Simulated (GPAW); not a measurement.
# The C K absorption edge of Nb₄C₃

Nb₄C₃, cubic, space group Pm3̄m (No. 221), a = 4.471 Å. The nearest neighbours of the C atom in question are six Nb at 2.24 Å. The C K edge was computed with LDA in GPAW, from dipole transitions into the empty bands. One of the 28 atoms of the repeated cell carries a core hole, and the excited electron sits in the lowest empty state. Each line is drawn as a Gaussian of 0.9 eV full width that widens to 3.5 eV at 25 eV.

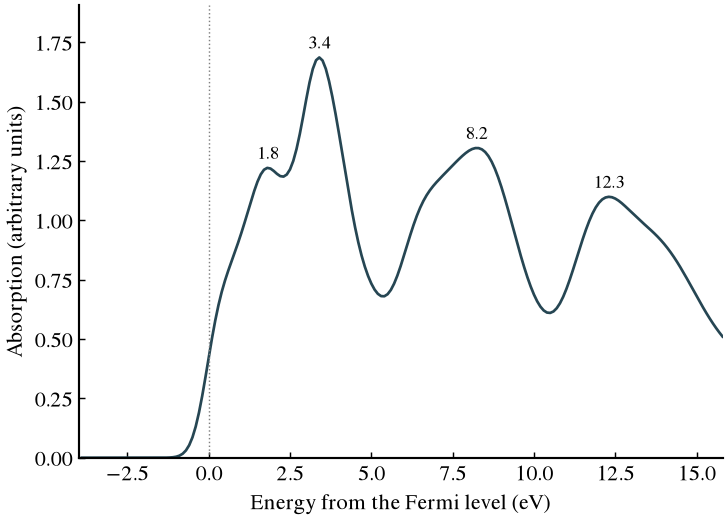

The strongest maximum lies 3.4 eV above the Fermi level; further maxima stand at 1.8 eV, 8.2 eV and 12.3 eV (72 %, 77 % and 65 % of its height). It climbs through half its greatest height at 0.7 eV. With holes 7.7 Å apart the shape may not be converged with the size of the cell. Whether Nb₄C₃ takes this structure at room conditions isn't tested here.

Measured cost of the runs behind these results (GPAW, LDA, Nb4C3, cutoff 430 eV), all on 4 MPI ranks of Arm Neoverse V2, shared host:

| run | atoms | k-mesh | spectrum's k-mesh | empty bands | core hole | wall time |
| --- | --- | --- | --- | --- | --- | --- |
| SCF | 7 | 6×6×6 | – | – | – | 28 s |
| core-level spectrum | 28 | 4×4×4 | 5×5×5 | 295 | XCH | 26 min |
